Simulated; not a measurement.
**B_O in Al2O3 (R-3c): charge-transition levels and formation energies**

Wanted: the transition levels of a substitutional impurity in Al2O3 (R-3c), from a cell of 80 host atoms with 1 O taken out and 1 B put in.

Method: place-levels on PBEsol runs: charge-transition levels and formation energies with image-charge correction and potential alignment at the atomic sites; PAW set soft_1.

Experimental background.

“Multi-petahertz electron interference in Cr:Al2O3 solid-state material” (2018, pmc:5906618) quotes from earlier work for Al2O3, alpha (corundum) (high-purity reference sample): band gap (optical band gap of host from absorption) 8.7 eV [literature value quoted for a high-purity sample; optical absorption edge, temperature …].

**1. Set-up**

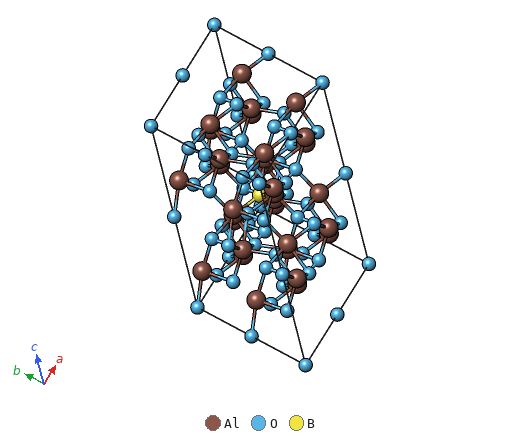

The cell as given, slightly off an axis (aluminium brown, oxygen blue, boron yellow). Bonds to atoms that aren't drawn are left out. Some periodic images of atoms are drawn too.

The cell holds 80 atoms: 32 Al, 47 O and 1 B. Its edges and angles: a = 10.278 Å, b = 10.278 Å, c = 10.278 Å, α = 55.3°, β = 55.3°, γ = 55.3°. It derives from Al2O3 (space group R-3c). Nearest the centre at fractional (0.625, 0.278, 0.472): B49 at 0.00 Å, Al2 at 1.86 Å, Al41 at 1.86 Å, Al53 at 1.97 Å, Al54 at 1.97 Å, O16 at 2.53 Å, O80 at 2.53 Å, O58 at 2.62 Å.

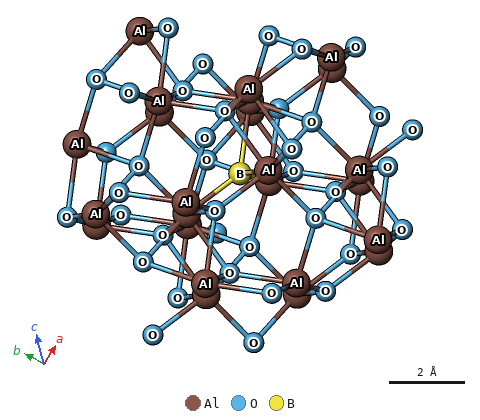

The atoms within 5 Å of the centre.

Known beforehand: the electronic dielectric constant, (3.29, 3.29, 3.26), and the static one, (9.66, 9.66, 11.75), from a response run on this crystal (DFPT, PBEsol) at that run's own cell.

The cell's shortest repeat is 9.5 Å.

**2. The runs of each charge state**

Levels follow from differences of total energies between charge states, each relaxed by itself.

Each atom starts 0.05 Å or so off its site in a random direction: a symmetric start keeps its symmetry, and would miss off-centre moves and Jahn–Teller distortions. Forces are taken at one point at (¼, ¼, ¼). The cell holds 2 electrons more than the neutral one, with a uniform background that keeps it neutral on the whole. The electron count is odd, so at least one spin is unpaired; this run locks the moment at 1 μB.

The sampling was tested on the host first: at the k-points planned (1x1x1 shifted 0.25 0.25 0.25) its energy lies 0.004 eV an atom from the dense-mesh value, under the bound of 0.02 eV set for this test; that bounds the host's error, not the defect's.

One of the inputs; charge, spin and start change from state to state.

Input file qm2_M1.relax/input.yaml:

```yaml
crystal:
  lattice:
    - [4.77330533, 2.75586912, 8.67524507]
    - [-4.77330533, 2.75586912, 8.67524507]
    - [0.0, -5.51173823, 8.67524507]
  atoms:
    - { symbol: Al, position: [0.3239766, 0.3239766, 0.3239766] }
    - { symbol: Al, position: [0.4260234, 0.4260234, 0.4260234] }
[... 8 atom lines left out ...]
    - { symbol: Al, position: [0.3239766, 0.3239766, 0.8239766] }
[... 4 atom lines left out ...]
    - { symbol: O, position: [0.47208415, 0.125, 0.77791585] }
[... 1 atom line left out ...]
    - { symbol: O, position: [0.375, 0.22208415, 0.52791585] }
[... 1 atom line left out ...]
    - { symbol: O, position: [0.27791585, 0.47208415, 0.625] }
[... 5 atom lines left out ...]
    - { symbol: O, position: [0.47208415, 0.625, 0.27791585] }
[... 14 atom lines left out ...]
    - { symbol: Al, position: [0.8239766, 0.3239766, 0.3239766] }
[... 3 atom lines left out ...]
    - { symbol: O, position: [0.72208415, 0.02791585, 0.375] }
    - { symbol: O, position: [0.97208415, 0.125, 0.27791585] }
    - { symbol: O, position: [0.52791585, 0.375, 0.22208415] }
[... 1 atom line left out ...]
    - { symbol: B, position: [0.625, 0.27791585, 0.47208415] }
    - { symbol: O, position: [0.77791585, 0.47208415, 0.125] }
[... 2 atom lines left out ...]
    - { symbol: Al, position: [0.5739766, 0.0739766, 0.5739766] }
    - { symbol: Al, position: [0.6760234, 0.1760234, 0.6760234] }
[... 2 atom lines left out ...]
    - { symbol: O, position: [0.52791585, 0.375, 0.72208415] }
    - { symbol: O, position: [0.875, 0.22208415, 0.52791585] }
[... 3 atom lines left out ...]
    - { symbol: Al, position: [0.9260234, 0.9260234, 0.4260234] }
[... 2 atom lines left out ...]
    - { symbol: O, position: [0.72208415, 0.52791585, 0.375] }
[... 7 atom lines left out ...]
    - { symbol: Al, position: [0.5739766, 0.5739766, 0.5739766] }
[... 6 atom lines left out ...]
    - { symbol: O, position: [0.77791585, 0.97208415, 0.625] }
  host:
    repeats: [2, 2, 2]
    atoms:
      - { symbol: Al, position: [0.6479532, 0.6479532, 0.6479532] }
      - { symbol: Al, position: [0.8520468, 0.8520468, 0.8520468] }
      # ... 8 more atoms of the perfect host
total_charge: -2
basis:
  ecutwfc: 420
  xc_grid: 2
hamiltonian:
  xc: pbesol
  pseudopotentials: { kind: paw, paw: { folder: soft_1 }, xc_functional: pbe }
kpoints:
  mp_grid: { grid: [1, 1, 1], shift: [0.25, 0.25, 0.25] }
magnetization:
  spin_polarized: true
  initial_magnetization: 1
  spin_locking: { lock_magnetization: hard }
scf:
  occupations: { method: fixed }
  max_iter: 60
output:
  forces: true
  charged_corrections:
    epsilon: [3.29, 3.29, 3.26]
    static_epsilon: [9.66, 9.66, 11.75]
    defect_position: [0.625, 0.277916, 0.472084]
relax:
  f_tol: 0.02
  max_steps: 80
  random_displacement: { amplitude: 0.05, seed: 8203 }
checkpoint:
  write: "../qm2_M1.relax.run"
  compress: false
  write_wavefunctions: true
  write_every: 100000
```

The run is started by

```console
> dft run input.yaml --threads 4 --pin off --max-ram 7536MiB --backend cpu --events-out ev --progress --plain --runs-dir out
```

The relaxed structure is kept and the sampling changed to a 2×2×2 shifted mesh.

The run of this state that the levels use, under PBEsol:

Input file qm2_M1.point/input.yaml:

```yaml
crystal:
  checkpoint: "../qm2_M1.relax.run"
  host: checkpoint
total_charge: -2
basis:
  ecutwfc: 420
  xc_grid: 2
hamiltonian:
  xc: pbesol
  pseudopotentials: { kind: paw, paw: { folder: soft_1 }, xc_functional: pbe }
kpoints:
  mp_grid: { grid: [2, 2, 2], shift: [0.5, 0.5, 0.5] }
magnetization:
  spin_polarized: true
  initial_magnetization: 1
  spin_locking: { lock_magnetization: hard }
scf:
  occupations: { method: fermi_dirac, width: 0.01 }
  max_iter: 60
output:
  forces: true
  eigenvalues: true
  charged_corrections:
    epsilon: [3.29, 3.29, 3.26]
    static_epsilon: [9.66, 9.66, 11.75]
    defect_position: [0.625, 0.277916, 0.472084]
  eigenstates: { localisation: true }
  populations: true
  efg: {}
checkpoint:
  read: "../qm2_M1.relax.run"
  write: "../qm2_M1.point.run"
  compress: false
  write_wavefunctions: false
  write_every: 100000
```

Relaxations under PBEsol at one point at (¼, ¼, ¼); times on 4 threads of Arm Neoverse V1, shared host:

| charge | moment (μB) | occupations | outcome | steps | largest displacement against the far atoms (Å) | time |
| --- | --- | --- | --- | --- | --- | --- |
| −2 | 1 | fixed | converged | 7 | 0.17 | 1.9 min |
| −1 | 0 | fixed | converged | 6 | 0.19 | 50 s |
| −1 | 2 | fixed | converged | 6 | 0.15 | 1.7 min |
| 0 | 1 | fixed | converged | 6 | 0.20 | 3.3 min |
| 0 | 3 | fixed | converged | 5 | 0.19 | 81 s |
| +1 | 0 | fixed | converged | 15 | 1.05 | 1.9 min |
| +1 | 2 | fixed | converged | 16 | 0.71 | 4.2 min |

Single points under PBEsol at a 2×2×2 shifted mesh; times on 4 threads of Arm Neoverse V1, shared host:

| charge | moment (μB) | occupations | outcome | time |
| --- | --- | --- | --- | --- |
| −2 | 1 | fermi-dirac | converged | 1.8 min |
| −1 | 0 | fermi-dirac | converged | 69 s |
| −1 | 2 | fermi-dirac | converged | 2.4 min |
| 0 | 1 | fermi-dirac | converged | 2.3 min |
| 0 | 3 | fermi-dirac | converged | 2.2 min |
| +1 | 0 | fermi-dirac | converged | 59 s |
| +1 | 2 | fermi-dirac | converged | 2.2 min |

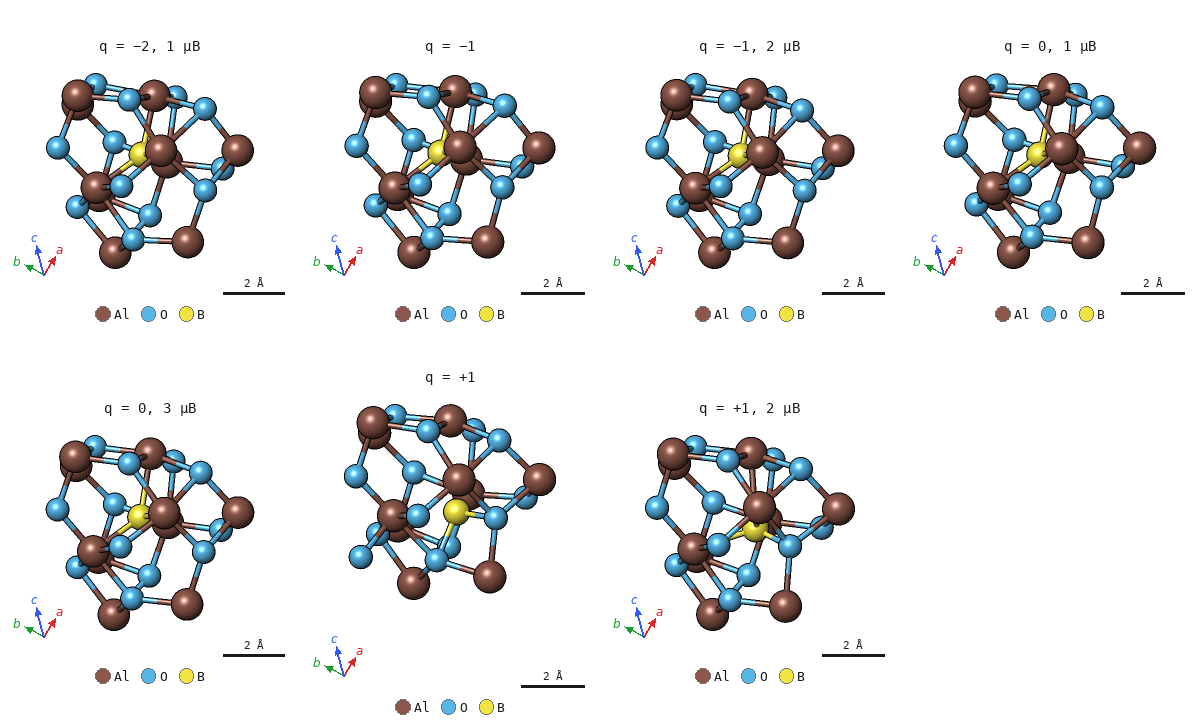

The structures near the centre after relaxation with PBEsol, by charge.

Distances (Å) from B49 to the nearest atoms after relaxation with PBEsol:

| charge | moment (μB) | 1. | 2. | 3. | 4. | 5. | 6. |
| --- | --- | --- | --- | --- | --- | --- | --- |
| −2 | 1 | Al 1.90 | Al 1.90 | Al 1.98 | Al 1.98 | O 2.73 | O 2.73 |
| −1 | 0 | Al 1.95 | Al 1.95 | Al 2.04 | Al 2.04 | O 2.65 | O 2.65 |
| −1 | 2 | Al 1.94 | Al 1.94 | Al 2.05 | Al 2.05 | O 2.67 | O 2.67 |
| 0 | 1 | Al 1.98 | Al 1.98 | Al 2.15 | Al 2.15 | O 2.66 | O 2.66 |
| 0 | 3 | Al 2.01 | Al 2.01 | Al 2.10 | Al 2.10 | O 2.63 | O 2.63 |
| +1 | 0 | O 1.61 | O 1.69 | Al 2.03 | Al 2.08 | Al 2.10 | Al 2.48 |
| +1 | 2 | O 1.52 | Al 2.04 | Al 2.04 | Al 2.14 | Al 2.45 | O 2.47 |

**3. Placing the levels, PBEsol**

A charged cell interacts with its images and the background, and its potential has another zero than the host's. place-levels removes the first by a point-charge model, screened by the static dielectric constant since the ions have relaxed around the charge, and the second by comparing potentials at atoms far from the defect.

The host is a run of the defect-free crystal in the same cutoffs, grids and k-points, so that basis and sampling errors cancel in part in the differences. The host is run in a cell of 10 atoms on a matching mesh. Its band edges are searched through the zone by a band path, so the gap is smaller than, or equal to, that on the mesh. Chemical potentials are energies per atom of O (O2 molecule) and B (alpha-rhombohedral (B12)), run with the same functional and cutoff.

Input file levels.point.yaml:

```yaml
host:
  run: host.point.run
states: [qm2_M1.point.run, qm1.point.run, qm1_M2.point.run, q0_M1.point.run, q0_M3.point.run, qp1.point.run, qp1_M2.point.run]
geometry_from:
  qm2_M1.point.run: qm2_M1.relax.run
  qm1.point.run: qm1.relax.run
  qm1_M2.point.run: qm1_M2.relax.run
  q0_M1.point.run: q0_M1.relax.run
  q0_M3.point.run: q0_M3.relax.run
  qp1.point.run: qp1.relax.run
  qp1_M2.point.run: qp1_M2.relax.run
  host.point.run: host.relax.run
chemical_potentials:
  O:
    energy: -558.291301
    dataset: <sha256 of the dataset>
  B:
    energy: -152.669504
    dataset: <sha256 of the dataset>
epsilon: [3.29, 3.29, 3.26]
static_epsilon: [9.66, 9.66, 11.75]
vertical:
  - { from: qm2_M1.point.run, to: qm2_M1.point_neutral.run }
  - { from: qm1.point.run, to: qm1.point_neutral.run }
  - { from: qm1_M2.point.run, to: qm1_M2.point_neutral.run }
  - { from: qp1.point.run, to: qp1.point_neutral.run }
  - { from: qp1_M2.point.run, to: qp1_M2.point_neutral.run }
```

The run is started by

```console
> dft place-levels levels.point.yaml -- --threads 4 --pin off --max-ram 7536MiB
```

Numbers of over 12 decimals in the logs are rounded to 6 here.

The program printed:

```text
[... repeated set-up lines and file paths are left out, and long positions are rounded to six places ...]
(+1/0) 3.877 eV above the valence edge, 2.162 eV under the conduction edge; not on the lower envelope
(0/-1) 3.799 eV above the valence edge, 2.239 eV under the conduction edge; not on the lower envelope
(-1/-2) 4.982 eV above the valence edge, 1.056 eV under the conduction edge
(+1/-1) 3.838 eV above the valence edge, 2.200 eV under the conduction edge: charges between them are lowest nowhere
formation energy of charge +1: +7.525 eV with the Fermi level at the valence edge
formation energy of charge 0: +11.402 eV with the Fermi level at the valence edge
formation energy of charge -1: +15.201 eV with the Fermi level at the valence edge
formation energy of charge -2: +20.183 eV with the Fermi level at the valence edge
vertical -2 to 0: no energy, since no alignment is typed
  the change from vertical[0].from (qm2_M1.point.run) to vertical[0].to (qm2_M1.point_neutral.run): by its potential at epsilon [3.29, 3.29, 3.26] it stands at 0.625 0.283 0.466, with an rms radius of about 1.9 Å (0.9 1.2 1.2 Å across the planes of the cell's [...]
vertical -1 to 0: no energy, since no alignment is typed
  the change from vertical[1].from (qm1.point.run) to vertical[1].to (qm1.point_neutral.run): by its potential at epsilon [3.29, 3.29, 3.26] it stands at 0.625 0.286 0.464, with an rms radius of about 1.9 Å (0.8 1.2 1.2 Å across the planes of the cell's [...]
vertical -1 to 0: no energy, since no alignment is typed
  the change from vertical[2].from (qm1_M2.point.run) to vertical[2].to (qm1_M2.point_neutral.run): by its potential at epsilon [3.29, 3.29, 3.26] it stands at 0.625 0.283 0.467, with an rms radius of about 1.6 Å (0.9 1.0 1.0 Å across the planes of the cell's [...]
vertical +1 to 0: no energy, since no alignment is typed
  the change from vertical[3].from (qp1.point.run) to vertical[3].to (qp1.point_neutral.run): by its potential at epsilon [3.29, 3.29, 3.26] it stands at 0.634 0.256 0.417, with an rms radius of about 2.9 Å (1.5 1.9 1.7 Å across the planes of the cell's [...]
vertical +1 to 0: no energy, since no alignment is typed
  the change from vertical[4].from (qp1_M2.point.run) to vertical[4].to (qp1_M2.point_neutral.run): by its potential at epsilon [3.29, 3.29, 3.26] it stands at 0.663 0.238 0.425, with an rms radius of about 1.7 Å (1.2 0.8 0.9 Å across the planes of the cell's [...]
  edges by pbesol, gap 6.038 eV; the host is sampled to repeats of 19.09 Å
  the defect's cells are sampled to repeats of 19.09 Å, like sampling
  charge +1: -43425.5219 eV with its correction of +0.173 eV, at epsilon [9.66, 9.66, 11.75], aligned at sites: -0.0563 eV, mean over 29 atomic sites at or beyond 4.77 Å from the defect at [0.6250, 0.2779, 0.4721], with +0.007545 for the charge's moments and [...]
  charge 0: +0.000 eV for its dipole among its images, +0.000 omitted
  charge -1: -43402.8357 eV with its correction of +0.249 eV, at epsilon [9.66, 9.66, 11.75], aligned at sites: -0.0199 eV, mean over 29 atomic sites at or beyond 4.77 Å from the defect at [0.6250, 0.2779, 0.4721], with +0.001189 for the charge's moments and [...]
  charge -2: -43390.3480 eV with its correction of +0.920 eV, at epsilon [9.66, 9.66, 11.75], aligned at sites: -0.0023 eV, mean over 29 atomic sites at or beyond 4.77 Å from the defect at [0.6250, 0.2779, 0.4721], with +0.000000 for the charge's moments and [...]
  charge +1: states[6] (qp1_M2.point.run) stands 0.744 eV higher, with a moment of 2.00 μB against 0.00
  charge 0: states[4] (q0_M3.point.run) stands 0.463 eV higher, with a moment of 3.00 μB against 1.00
  charge -1: states[2] (qm1_M2.point.run) stands 0.144 eV higher, with a moment of 2.00 μB against 0.00
  of states[5] (qp1.point.run): it parts from the run at its places by a charge that spreads by about 1.9 Å along one vector (1.4 Å or more is wide), by its potential at epsilon [3.29, 3.29, 3.26], taken for that of held ions (one typed too small widens it), [...]
  of states[3] (q0_M1.point.run): its displacements don't fall off away from the defect: farther atoms stand 0.018 Å off the host's places. [...]
  of states[1] (qm1.point.run): its displacements don't fall off away from the defect: farther atoms stand 0.023 Å off the host's places. [...]
  of states[0] (qm2_M1.point.run): it parts from the run that its charge is read beside by 2 carriers, of which the mean alone is read, by its potential at epsilon [3.29, 3.29, 3.26], taken for that of held ions (one typed too small widens it): that is [...]
  of states[6] (qp1_M2.point.run): its alignment with the host at atomic sites is doubtful: the mean over the far sites moves by +0.0542 eV from their farther parts to their nearer, more than 0.05 eV. [...]
  of states[2] (qm1_M2.point.run): its displacements don't fall off away from the defect: farther atoms stand 0.017 Å off the host's places. [...]
  of vertical[0].from (qm2_M1.point.run): its displacements don't fall off away from the defect: farther atoms stand 0.019 Å off the host's places. [...]
  of vertical[0].to (qm2_M1.point_neutral.run): its displacements don't fall off away from the defect: farther atoms stand 0.019 Å off the host's places. [...]
  of vertical[1].from (qm1.point.run): its displacements don't fall off away from the defect: farther atoms stand 0.023 Å off the host's places. [...]
  of vertical[1].to (qm1.point_neutral.run): its displacements don't fall off away from the defect: farther atoms stand 0.023 Å off the host's places. [...]
  of vertical[2].from (qm1_M2.point.run): its displacements don't fall off away from the defect: farther atoms stand 0.017 Å off the host's places. [...]
  of vertical[2].to (qm1_M2.point_neutral.run): its displacements don't fall off away from the defect: farther atoms stand 0.017 Å off the host's places. [...]
  of vertical[3].from (qp1.point.run): its displacements don't fall off away from the defect: farther atoms stand 0.048 Å off the host's places. [...]
  of vertical[3].to (qp1.point_neutral.run): its displacements don't fall off away from the defect: farther atoms stand 0.048 Å off the host's places. [...]
  of vertical[4].from (qp1_M2.point.run): its displacements don't fall off away from the defect: farther atoms stand 0.031 Å off the host's places. [...]
  of vertical[4].to (qp1_M2.point_neutral.run): its displacements don't fall off away from the defect: farther atoms stand 0.031 Å off the host's places. [...]
```

Wall time 0.86 s (4 threads of Arm Neoverse V1, shared host).

(Continued in part 2 of 2.)

[Logs are printed without paths, hosts, clocks, repeated set-up lines and the standing remarks that a program may print on its own settings, such as how far it seeks lower states.]

[Hosts, paths, dates, database ids (printed as entryN), source tags and the programs' standing remarks are cut or masked in the printed files.]

[Where a table of states has a column of steps, it counts the stored structures, which are thinned; the runs took as many ionic steps or more.]

[A defect's name tells the site on which it was built; relaxed atoms can leave that site.]

[For some hosts the program warned that the k-mesh of the response run may be too coarse for force constants and the static dielectric constant; such warnings are not shown here.]
